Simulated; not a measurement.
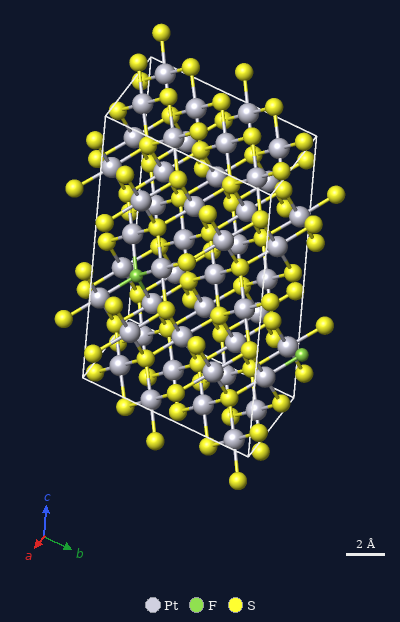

**Figure 1.** The structure (ball-and-stick view of the cell of the calculation, seen slightly off an axis; bonded neighbours outside the cell are drawn too). An atom can appear more than once, as a periodic image.

## Single-point calculation of Pt$_{32}$S$_{31}$F (charge +1) (part 1 of 2)

System: Pt$_{32}$S$_{31}$F (defect cell, 64 atoms in the cell, total charge +1).
Method: DFT PBE, scalar-relativistic, plane waves, PAW, spin-polarised.

The structure derives from a Materials Project entry.

## The input
```yaml
crystal:
  lattice:
    - [-6.988923, -6.988923, 0.0]
    - [6.988923, -6.988923, 0.0]
    - [0.0, 6.988923, 12.232588]
  atoms:
    - { symbol: Pt, position: [0.0020658442, 0.2515817846, 0.2503358488] }
    - { symbol: Pt, position: [0.745794733, -0.0030645561, 0.2467762056], spin: 0.2 }
    - { symbol: Pt, position: [-0.0015276955, 0.2491616927, 0.7511373751] }
    - { symbol: Pt, position: [0.753060227, 0.0039453176, 0.7492991187] }
    - { symbol: Pt, position: [-0.0042305265, 0.7457207299, 0.7492189908] }
    - { symbol: Pt, position: [0.5012578156, 0.2492903537, 0.246840804], spin: 0.2 }
    - { symbol: Pt, position: [0.7524179212, 0.5031820399, 0.7510676672] }
    - { symbol: Pt, position: [0.0008799899, 0.7531409708, 0.2501303025] }
    - { symbol: Pt, position: [0.2496881096, -0.0013571492, 0.2504265624] }
    - { symbol: Pt, position: [0.4994856294, 0.2493440731, 0.7491449266] }
    - { symbol: Pt, position: [0.7484042565, 0.4973096089, 0.2504298495] }
    - { symbol: Pt, position: [0.2515828504, 0.0022401453, 0.7491989198] }
    - { symbol: Pt, position: [0.4974771232, 0.7483033867, 0.7492553866] }
    - { symbol: Pt, position: [0.2492770385, 0.500246535, 0.7492059111] }
    - { symbol: Pt, position: [0.5032799262, 0.7528551689, 0.2503829083] }
    - { symbol: Pt, position: [0.2496752234, 0.4965936154, 0.2500715936] }
    - { symbol: Pt, position: [0.8778210303, 0.373592032, 0.5032300128], spin: 0.2 }
    - { symbol: Pt, position: [0.6255765057, 0.129075729, 0.5032795631], spin: 0.2 }
    - { symbol: Pt, position: [0.8729985896, 0.377321447, 0.000798012] }
    - { symbol: Pt, position: [0.6261809818, 0.1223501441, -0.0009861925] }
    - { symbol: Pt, position: [0.8718943761, 0.8793930617, 0.0008351214] }
    - { symbol: Pt, position: [0.378010113, 0.3731156476, 0.499714851] }
    - { symbol: Pt, position: [0.6264118155, 0.6258468251, 0.0008040361] }
    - { symbol: Pt, position: [0.876828834, 0.8742639006, 0.4997286306] }
    - { symbol: Pt, position: [0.1224053249, 0.1279104478, 0.4996063171] }
    - { symbol: Pt, position: [0.3755937944, 0.3756777238, 0.000925263] }
    - { symbol: Pt, position: [0.6237045559, 0.6267130222, 0.4996456228] }
    - { symbol: Pt, position: [0.1300646985, 0.1220502594, 0.0007263066] }
    - { symbol: Pt, position: [0.3720272768, 0.8762888718, -0.0010784192] }
    - { symbol: Pt, position: [0.1270474251, 0.6232093905, 0.0008702883] }
    - { symbol: Pt, position: [0.3781834912, 0.8740660251, 0.4998620037] }
    - { symbol: Pt, position: [0.1216915967, 0.6253478752, 0.4999809437] }
    - { symbol: F, position: [0.6873202503, 0.1864749553, 0.3753438042], spin: 0.2 }
    - { symbol: S, position: [0.9374992696, 0.4382583436, 0.8761300056] }
    - { symbol: S, position: [0.6878748982, 0.1883552691, 0.874764681] }
    - { symbol: S, position: [0.9353730378, 0.4344176522, 0.3753856213] }
    - { symbol: S, position: [0.6867657137, 0.6894205173, 0.8752668413] }
    - { symbol: S, position: [0.935117038, 0.9402453532, 0.3746485843] }
    - { symbol: S, position: [0.1883801325, 0.1877962761, 0.3750644436] }
    - { symbol: S, position: [0.4376996126, 0.4380219018, 0.8750204567] }
    - { symbol: S, position: [0.6883710568, 0.6877120893, 0.375011188] }
    - { symbol: S, position: [0.9377365307, 0.9379974542, 0.8750191854] }
    - { symbol: S, position: [0.1888599839, 0.1874063801, 0.875283225] }
    - { symbol: S, position: [0.4406978122, 0.4349793371, 0.374657215] }
    - { symbol: S, position: [0.1858856967, 0.6863123144, 0.8747734006] }
    - { symbol: S, position: [0.4406939, 0.9400483023, 0.3754089608] }
    - { symbol: S, position: [0.1875594752, 0.6871038146, 0.3750012854] }
    - { symbol: S, position: [0.4364211552, 0.9371681311, 0.873947558] }
    - { symbol: S, position: [0.5616956303, 0.0614100084, 0.1236890123] }
    - { symbol: S, position: [0.8128977888, 0.3134402291, 0.6264257882] }
    - { symbol: S, position: [0.5644299695, 0.0645556118, 0.6235239183] }
    - { symbol: S, position: [0.8120960524, 0.3114906435, 0.1251285734] }
    - { symbol: S, position: [0.5632003639, 0.5627953454, 0.6249255073] }
    - { symbol: S, position: [0.8110256542, 0.8163299436, 0.1264619767] }
    - { symbol: S, position: [0.063668377, 0.0629069236, 0.1256007079] }
    - { symbol: S, position: [0.3124022516, 0.3129010861, 0.6244081708] }
    - { symbol: S, position: [0.5637003091, 0.5629126157, 0.125650965] }
    - { symbol: S, position: [0.8124641505, 0.8128964435, 0.6244580366] }
    - { symbol: S, position: [0.0620693103, 0.0639837017, 0.6249356444] }
    - { symbol: S, position: [0.3165806072, 0.3104151573, 0.1264529055] }
    - { symbol: S, position: [0.0585487982, 0.5590236531, 0.6235718246] }
    - { symbol: S, position: [0.3133101399, 0.8126660362, 0.1251476899] }
    - { symbol: S, position: [0.0629523466, 0.5626702833, 0.1261530985] }
    - { symbol: S, position: [0.3115857551, 0.8121964562, 0.6238768928] }
magnetization:
  spin_polarized: true
total_charge: 1
basis:
  ecutwfc: 420
  fft_grid_basis: typed
kpoints:
  mp_grid: { grid: [1, 1, 1] }
hamiltonian:
  xc: pbe
  pseudopotentials: { kind: paw }
scf:
  occupations: { method: gaussian, width: 0.05 }
output:
  forces: true
  stress: false
  eigenvalues: true
  bader: true
  write_density: true
  volumetric_format: npy
  populations: true
```

Run on 8 threads of Intel Xeon @ 2.50GHz (Skylake/Cascade Lake), 189 GiB of memory available, shared host.

Launch command:
```bash
dft run input.yaml --threads 8 --pin off --max-ram 16384MiB --backend cpu --events-out ev --progress --plain --runs-dir out
```

## What the program printed
```
Engine: dft, x86_64-unknown-linux-gnu
Pseudopotentials: kind: paw
Pseudopotential: Pt, paw, valence charge 18, recommended cutoff 420 eV (normal), Pt.paw
Pseudopotential: F, paw, valence charge 7, recommended cutoff 420 eV (normal), F.paw
Pseudopotential: S, paw, valence charge 6, recommended cutoff 420 eV (normal), S.paw
Functional definition: PBE
  parameter kappa = 0.804
  parameter beta = 0.06672455060314922
  exchange = pbe_x(kappa = kappa, mu = beta*pi^2/3)
  correlation = pbe_c(beta = beta)
Crystal: 64 atoms, lattice volume = 1195.003 Å³
Basis set: ecut = 420 eV, 23349 PW (Γ), exchange–correlation on 144×144×192 points (8 copies of the dense FFT grid, shifted against one another)
Bands: 462, of which v1, the nominal top of the filled ones, is band 384 counted from 1 (383 counted from 0)
Symmetry: 1 space group operations
Space group: P1 (ITA 1), of the structure as read, at distance tolerance 1.1e-4 Å
Magnetic group: BNS 1.1 (UNI 1), of the structure as read, at distance tolerance 1.1e-4 Å
k-points: 1
Non-local potential: Pt, projectors of the file, l = 0: 3, l = 1: 2, l = 2: 2, l = 3: 1
Non-local potential: F, projectors of the file, l = 0: 2, l = 1: 2, l = 2: 1
Non-local potential: S, projectors of the file, l = 0: 2, l = 1: 2, l = 2: 2
PAW form: soft (Blöchl's): semilocal exchange-correlation on the pseudo side does not see the compensation charge
PAW one-centre angular grid: Pt, 590 points (default); XC on 64 Gauss nodes
PAW one-centre angular grid: F, 110 points (default); XC on 64 Gauss nodes
PAW one-centre angular grid: S, 110 points (default); XC on 64 Gauss nodes
Initial density: superposition of atomic densities (chi_scale 0.1, normalization cell, long waves kept (reshape's long-wave potential 0.76 eV rms))
Starting moments: Σ|m| = 1 μB on 5 of 64 sites
Initial wavefunctions: pseudopotential atomic-orbital guess
Functional: x = pbe(κ = 0.804, μ = 0.2195149727645171), c = pbe(β = 0.06672455060314922)
SCF iter   1: F=—  HF=-429555.755873 eV  |F-HF|=—  |Δ(HF+E_count)|=         —  Δρ=5.53e-2 (↑5.53e-2 ↓5.32e-2)  dr2=1.87e2  dr2_m=6.00e-2  M=0.000 μB ∫|m|=0.303 μB  β_m=0.30  ethr=3.10e-3  ⟨swp⟩=6.0  Hψ=3448  notcnv=0  defer=4
Mixer restart at iter 1: flushing history
preconditioner: auto → Resta (q_TF=auto, 2.534 Å⁻¹)  ε∞=9.0  [insulator: Δε(μ)=0.345 eV  Ē_g=8.600 eV  σ=0.050 eV  W_gap=1.00  n_scr=324 (ndim 8)  ℏωp=24.3 eV  f_vac=0.000  D(μ)=0.00/eV (n_scr^D=0)  ε∞_Penn≈9.0]
spin=Collinear: Resta preconditioning applied to the charge; magnetization (m = ρ↑ − ρ↓) channel mixes plain (no charge-response kernel on spin).
SCF iter   2: F=—  HF=-429549.749153 eV  |F-HF|=—  |Δ(HF+E_count)|=    6.01e0  Δρ=2.75e-2 (↑2.75e-2 ↓2.64e-2)  dr2=4.53e1  dr2_m=5.14e-2  M=0.000 μB ∫|m|=0.106 μB  β_m=0.39  ethr=3.10e-3  ⟨swp⟩=3.0  Hψ=2108  notcnv=0  defer=132
SCF iter   3: F=—  HF=-429543.744793 eV  |F-HF|=—  |Δ(HF+E_count)|=    6.00e0  Δρ=1.26e-2 (↑1.24e-2 ↓1.26e-2)  dr2=7.21e0  dr2_m=1.37e-2  M=0.000 μB ∫|m|=0.049 μB  β_m=0.52  ethr=3.10e-3  ⟨swp⟩=3.0  Hψ=1395  notcnv=0  defer=146
SCF iter   4: F=—  HF=-429543.548798 eV  |F-HF|=—  |Δ(HF+E_count)|=   1.96e-1  Δρ=3.85e-3 (↑3.62e-3 ↓3.85e-3)  dr2=6.40e-1  dr2_m=5.67e-4  M=0.000 μB ∫|m|=0.013 μB  β_m=0.64  ethr=9.39e-4  ⟨swp⟩=4.0  Hψ=1598  notcnv=0  defer=146
SCF iter   5: F=—  HF=-429543.888141 eV  |F-HF|=—  |Δ(HF+E_count)|=   3.39e-1  Δρ=1.16e-3 (↑1.15e-3 ↓1.16e-3)  dr2=6.88e-2  dr2_m=5.82e-6  M=-0.000 μB ∫|m|=0.003 μB  β_m=0.77  ethr=8.34e-5  ⟨swp⟩=10.5  Hψ=2663  notcnv=0  defer=146
SCF iter   6: F=—  HF=-429543.918351 eV  |F-HF|=—  |Δ(HF+E_count)|=   3.02e-2  Δρ=4.67e-4 (↑4.67e-4 ↓4.66e-4)  dr2=1.47e-2  dr2_m=3.83e-7  M=-0.000 μB ∫|m|=0.001 μB  β_m=0.82  ethr=8.95e-6  ⟨swp⟩=2.0  Hψ=1484  notcnv=0  defer=146
SCF iter   7: F=—  HF=-429543.922731 eV  |F-HF|=—  |Δ(HF+E_count)|=   4.38e-3  Δρ=2.08e-4 (↑2.07e-4 ↓2.08e-4)  dr2=3.72e-3  dr2_m=9.42e-8  M=-0.000 μB ∫|m|=0.000 μB  β_m=0.79  ethr=1.92e-6  ⟨swp⟩=2.0  Hψ=1436  notcnv=0  defer=146
SCF iter   8: F=—  HF=-429543.923451 eV  |F-HF|=—  |Δ(HF+E_count)|=   7.20e-4  Δρ=8.86e-5 (↑8.67e-5 ↓8.86e-5)  dr2=6.18e-4  dr2_m=3.82e-8  M=-0.000 μB ∫|m|=0.000 μB  β_m=0.89  ethr=4.84e-7  ⟨swp⟩=2.0  Hψ=1424  notcnv=0  defer=146
SCF iter   9: F=—  HF=-429543.923831 eV  |F-HF|=—  |Δ(HF+E_count)|=   3.80e-4  Δρ=3.41e-5 (↑3.22e-5 ↓3.41e-5)  dr2=6.25e-5  dr2_m=2.64e-8  M=0.000 μB ∫|m|=0.000 μB  β_m=0.93  ethr=8.05e-8  ⟨swp⟩=2.0  Hψ=1438  notcnv=0  defer=146
SCF iter  10: F=—  HF=-429543.923870 eV  |F-HF|=—  |Δ(HF+E_count)|=   3.94e-5  Δρ=2.08e-5 (↑2.08e-5 ↓2.04e-5)  dr2=1.29e-5  dr2_m=1.06e-9  M=0.000 μB ∫|m|=0.000 μB  β_m=0.84  ethr=8.14e-9  ⟨swp⟩=3.0  Hψ=1674  notcnv=0  defer=146
SCF iter  11: F=—  HF=-429543.923871 eV  |F-HF|=—  |Δ(HF+E_count)|=   3.87e-7  Δρ=5.52e-6 (↑5.38e-6 ↓5.52e-6)  dr2=1.93e-6  dr2_m=2.86e-10  M=0.000 μB ∫|m|=0.000 μB  β_m=0.90  ethr=1.67e-9  ⟨swp⟩=2.0  Hψ=1436  notcnv=0  defer=146
SCF iter  12: F=—  HF=-429543.923871 eV  |F-HF|=—  |Δ(HF+E_count)|=   7.22e-7  Δρ=2.73e-6 (↑2.71e-6 ↓2.73e-6)  dr2=5.53e-7  dr2_m=2.40e-11  M=0.000 μB ∫|m|=0.000 μB  β_m=0.80  ethr=2.51e-10  ⟨swp⟩=2.0  Hψ=1576  notcnv=0  defer=146
SCF iter  13: F=-429543.923871 eV  HF=-429543.923871 eV  |F-HF|=4.04e-8  |Δ(HF+E_count)|=   4.90e-8  Δρ=1.39e-6 (↑1.38e-6 ↓1.39e-6)  dr2=9.04e-8  dr2_m=1.46e-12  M=-0.000 μB ∫|m|=0.000 μB  ethr=1.30e-11  ⟨swp⟩=11.5  Hψ=5534  notcnv=0
SCF 1 converged in 13 iterations: F = -429543.923871 eV  dr2 = 9.04e-8
  greatest PAW one-centre occupation: 1.000 electrons in one spin orbital (limit 2), on the Pt atom at site 23 (counted from 0), in its partial waves of l = 0
```

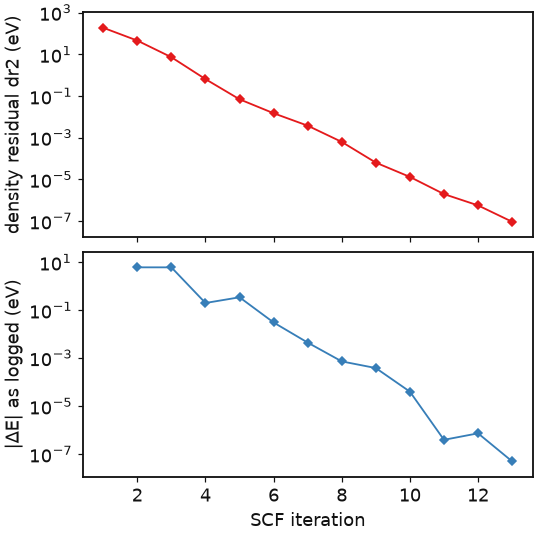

**Figure 2.** Convergence of the self-consistent field: density residual dr2 and size of the energy change against the SCF iteration. The residual falls at every step.

```
iteration 13: the least curvature of the free energy that was read at this close is 0.748 (0.748 in the run's own bands): not negative
WARN: the starting moments were not kept: the SCF closed with an absolute magnetisation of 1.3e-6 μB, where they sum to 1 μB in size (5 sites). That is at most 0.1 of that sum. Measured as dr2_m measures the in/out step, that magnetisation stands 2.7e-14 eV from none, at or under the dr2_threshold of 1.0e-7 eV: it is no larger than a step whose dr2_m would equal this threshold. The system may hold no moment; this SCF shows only that its start led to no more than that. To try another start: raise the starting moments (crystal.atoms[].spin, magnetization.per_species, magnetization.initial_magnetization, or on a non-collinear deck that types none of these the spinor_matrix: blocks that start its atoms; where the total moment is fixed, keep their sum and leave initial_magnetization as it is; typed ones take the place of any that the run laid by itself, positive ones on a crystal's lanthanoids without a Hubbard term where scf.initial_density.shell_occupations: [] is typed) or, if the notice of its spin-set hold's release reads "site moments contracting" or "site moments show no strong build", lengthen the hold (scf.mixing.spin_hold: { on: { confirm: 4 } }). Each may lead to a state that holds a moment. A second SCF, from the converged charge density, with the starting moments and any scf.initial_density.shell_occupations laid on it anew, would have followed, and was not run: the deck does not ask for one (magnetization.retry_lost_moments is false, the default). To let it run, set magnetization.retry_lost_moments: true and run the deck again, where that key's refused combinations let it; where memory then withholds it, that run's warning says so.
SCF converged after 13 iterations
Magnetization: -0.0000 μB (384.0000 up, 384.0000 down)
Absolute magnetization: 0.0000 μB (∫|ρ↑−ρ↓|, with the PAW one-centre terms)
Spin contamination: 0.0000 ħ² per cell (⟨S²⟩ above its minimum at these occupations)
Per-site moments (μB) at R_I (Å): [(-1.3706699809009175e-9, 0.9570900718440416), (1.7652202368957804e-8, 0.9333107417577876), (-2.4223348612701577e-9, 0.956527491682173), (-2.822007733842441e-9, 0.9584097749649945), (-7.323884460454234e-9, 0.9583277491684432), (1.6837490686012974e-8, 0.9334132346775758), (2.0140368387382234e-9, 0.9571388734293659), (-4.502029099714958e-9, 0.9599960654324188), (-1.170997827574086e-8, 0.9570680392427877), (-4.854857929230934e-9, 0.9582771213572097), (-8.509168594075285e-9, 0.9573079361989717), (3.7022271335957034e-10, 0.9568319613277101), (-2.2636533247902026e-9, 0.9566014644304052), (-8.433696860615683e-9, 0.9581055285399456), (3.1086022433637348e-9, 0.9571234438308085), (1.8485031813090378e-9, 0.959999714689358), (5.629895958497345e-9, 0.9333499086588086), (2.868470525174907e-9, 0.9331867985855201), (1.5767792633356865e-9, 0.9569357665977885), (6.450341606577326e-11, 0.9569484473508277), (-4.8156507607200476e-9, 0.9584055056191519), (-2.463300961427254e-10, 0.9571004257048953), (-1.0887941169864198e-8, 0.9583152047849688), (-1.993782898293298e-9, 0.9568671892563865), (5.428492619849141e-9, 0.9572687594122358), (-2.4134898471913406e-9, 0.9581837631723306), (-2.1896667106522236e-9, 0.9572501167444285), (1.3887383367278953e-9, 0.9583580628476733), (2.052087948172421e-9, 0.9571189167869673), (-9.75859394076266e-9, 0.9564595692713367), (-6.009170576949151e-9, 0.9599991324842), (-7.706783411343149e-9, 0.9598137684449889), (3.8602125878257137e-8, 0.9613983687284994), (-2.0541953286489724e-9, 0.9564595692713367), (7.32061298538633e-10, 0.957065625136487), (-1.0802730622264795e-8, 0.9572416117552259), (-2.84019263999269e-9, 0.9572596121841245), (-1.0688076852846507e-8, 0.9568671892563865), (2.2879690929777788e-10, 0.9570900718440416), (-9.135628581430166e-9, 0.9615343684338689), (2.9225758742470547e-9, 0.9571234438308085), (-9.145090255677228e-9, 0.9612645580299786), (9.536239551009853e-11, 0.9568694410813291), (-1.477369483474631e-8, 0.9571004257048953), (-1.4584301133339496e-9, 0.9572538706635932), (-1.1522031076180413e-8, 0.9570680392427877), (-2.458477653610087e-9, 0.9632784884503744), (-1.0665282920466982e-9, 0.9566014644304052), (-5.267580570226476e-9, 0.9480516428455773), (-1.0121426653218199e-8, 0.9481131888507321), (7.519640140294127e-9, 0.9331867985855201), (1.1886873376952996e-9, 0.9577394101813745), (-1.8199865404421352e-9, 0.9578030925168626), (-7.370798510190689e-9, 0.9333107417577876), (-2.718312594949122e-10, 0.9575002619174957), (-3.229510700596583e-9, 0.9576075240755655), (6.846220519017535e-9, 0.9577513731934505), (-2.67347811545036e-10, 0.9574429384889862), (-1.1273152696600122e-9, 0.9579941737760167), (-1.6666651388626757e-9, 0.9334132346775758), (-5.125193330220748e-10, 0.9333499086588086), (1.0297057170047636e-9, 0.9578489232508497), (7.015216047625524e-9, 0.9585690142700447), (4.2571960612503e-9, 0.9585950967869078)]
Free energy (F): -429543.923871 eV
Harris-Foulkes:  -429543.923871 eV  (|F-HF|=4.04e-8)
Internal energy: -429543.922955 eV  (E = F + TS)
E sigma→0 (E₀):  -429543.923413 eV
Entropy (-TS):   -0.000916 eV (-0.014 meV/atom)
Fermi energy:    12.249624 eV
--- Per-component energies (eV) ---
  E_band       = -9482.293751
  E_kinetic    = 23993.290021
  E_local      = -78420.536153  (includes V_loc(G=0)·N_el)
  E_nonlocal   = 7330.593890
  E_hartree    = 29800.161527
  E_xc         = -11471.001910
  E_vxc        = -12509.264792  (∫ρ·V_xc dr)
  E_paw        = -321348.605766  (= ΣΔE_a)
  E_vpaw       = -9476.720818  (= ΣTr[D̂ρ^β])
  E_aug_tail   = 0.008219  (compensation charges beyond the density's cutoff)
  E_ewald      = -79427.832783
  E_smearing   = -0.000916  (= −TS)
  E_closure    = 0.000000  (closes the sum)
  E_deformation_potential = 17.770715  (in the stress; not in F)
  Σ components = -429543.923871   (vs F -429543.923871, Δ=0.00e0)
```

Cost: the run behind this (64 atoms in its input) took 5.4 min of wall time on 8 threads of Intel Xeon at 2.5 GHz (Skylake/Cascade Lake). The machine was shared, so the time is rough. The program was a development build.
